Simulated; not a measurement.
# Relaxation around P on the O site in BaO

P on the O site in BaO, a crystal with space group Fm3̄m: neutral, in a supercell of 54 atoms whose total spin moment was set to 1 μB. The atoms were relaxed with r²SCAN.

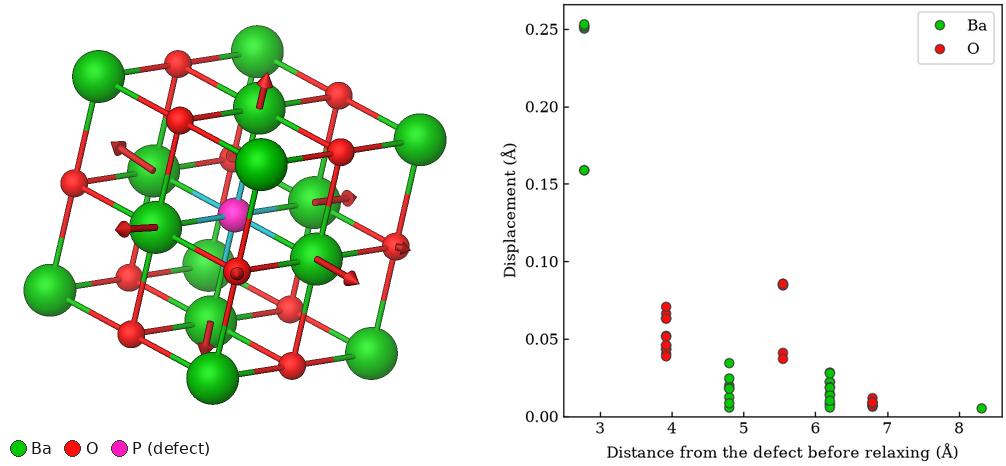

Left: the surroundings of the defect before relaxing, with arrows 6 times as long as the displacements. Right: how far each other atom moves.

The nearest neighbours of the P atom are six Ba. Their distance from it grows from 2.77 to 2.99 Å on average. They don't all do so alike: afterwards they lie between 2.92 and 3.02 Å away. The largest displacement of another atom is 0.25 Å; beyond 5.9 Å, half the shortest distance between a defect and its periodic image, no atom moves by more than 0.03 Å.

Cost of the run (relaxation of atoms, r2SCAN, spin-polarised, Ba27PO26, 54 atoms, k-mesh 1×1×1, cutoff 500 eV): 17 min of wall time on 4 threads of Arm Neoverse V1, shared host.
